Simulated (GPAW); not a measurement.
Computed O K edges (GPAW, LDA, excited-electron core hole (neutral cell), supercells with 5.5 to 6.6 Å between holes, Gaussian full width 0.9 eV up to 4 eV, rising linearly to 3.5 eV at 25 eV) of these absorbers are given in random order:
A. AgO (C2/c): 2 Ag at 2.04 Å and 2 Ag at 2.36 Å (4-fold, site symmetry 2)
B. AgO (I4_1/a): 2 Ag at 2.02 Å and 1 Ag at 2.17 Å (distorted pyramidal, site symmetry 1)

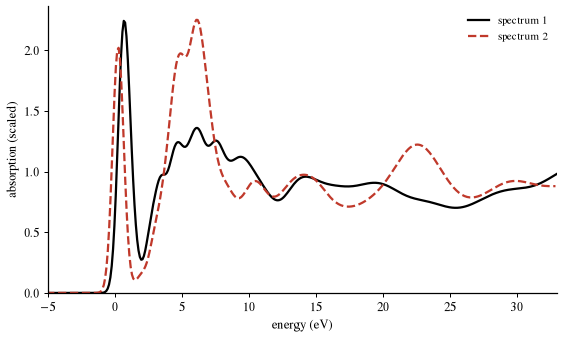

Energy from 524.0 eV of photon energy (total-energy differences, less 8.8 eV, the free-atom term for the hole's spin); mean of 1 over the first 20 eV. In the free atom LDA prices this hole about 4 eV below PBE, which is itself good to a few eV.

Question: Which spectrum belongs to which crystal?

Spectrum 1 is B (rising edge 524.0 eV, maxima 0.3 eV (2.24) and 5.8 eV (1.36) above its zero). Spectrum 2 is A (rising edge 523.7 eV, maxima 0.3 eV (2.02) and 6.1 eV (2.25) above its zero). After the best relative shift (up to 4 eV allowed) the shapes differ by 33 % r.m.s. (of the curve's own r.m.s. level). Between 0 and 20 eV on the axis shown, they part most near 1.0 eV, where AgO (I4_1/a) is higher by 1.4. The rising edges span 0.4 eV, lowest for AgO (C2/c). The computed edges of the forms differ. How much of a difference is left by the finite cells wasn't tested for these crystals.

 Lifetime broadening is put in by hand, and intensities beyond about 20 eV depend on it. Meshes are coarse enough for small ripples in AgO (C2/c) and AgO (I4_1/a). No gap over 0.35 eV is found on the unit cell's mesh (right for a metal, a fault of the functional for a small-gap or correlated insulator) in AgO (C2/c) and AgO (I4_1/a). Some cells keep the holes under 6.5 Å apart, so shapes are probably not fully converged. The structures are entries of the Crystallography Open Database, used as given.

Measured cost of this study's runs, whether or not they are used above (GPAW, LDA, AgO, cutoff 500 eV), on shared hosts:

| run | atoms | k-mesh | spectrum's k-mesh | empty bands | core hole | hardware | runs | wall time |
| --- | --- | --- | --- | --- | --- | --- | --- | --- |
| SCF | 16 | 3×3×3 | – | – | – | 4 MPI ranks of AMD EPYC 7R43 (Zen 3) | 1 | 77 s |
| SCF | 16 | 4×4×4 | – | – | – | 4 MPI ranks of AMD EPYC 7R43 (Zen 3) | 1 | 3.1 min |
| core-level spectrum | 16 | 4×4×4 | 4×4×4 | 129 | XCH | 4 MPI ranks of AMD EPYC 7R43 (Zen 3) | 1 | 8.2 min |
| SCF | 4 | 8×8×5 | – | – | – | 2 MPI ranks of Arm Neoverse V2 | 1 | 47 s |
| SCF | 12 | 3×4×4 | – | – | – | 2 MPI ranks of Arm Neoverse V2 | 2 | 79 to 85 s each |
| core-level spectrum | 12 | 3×4×4 | 4×4×4 | 98 | XCH | 2 MPI ranks of Arm Neoverse V2 | 1 | 6.3 min |
| SCF | 12 | 3×3×3 | – | – | – | 2 MPI ranks of Arm Neoverse V2 | 2 | 48 to 52 s each |

[Hosts, paths, dates, database ids (printed as entryN), source tags and the programs' standing remarks are cut or masked in the printed files.]
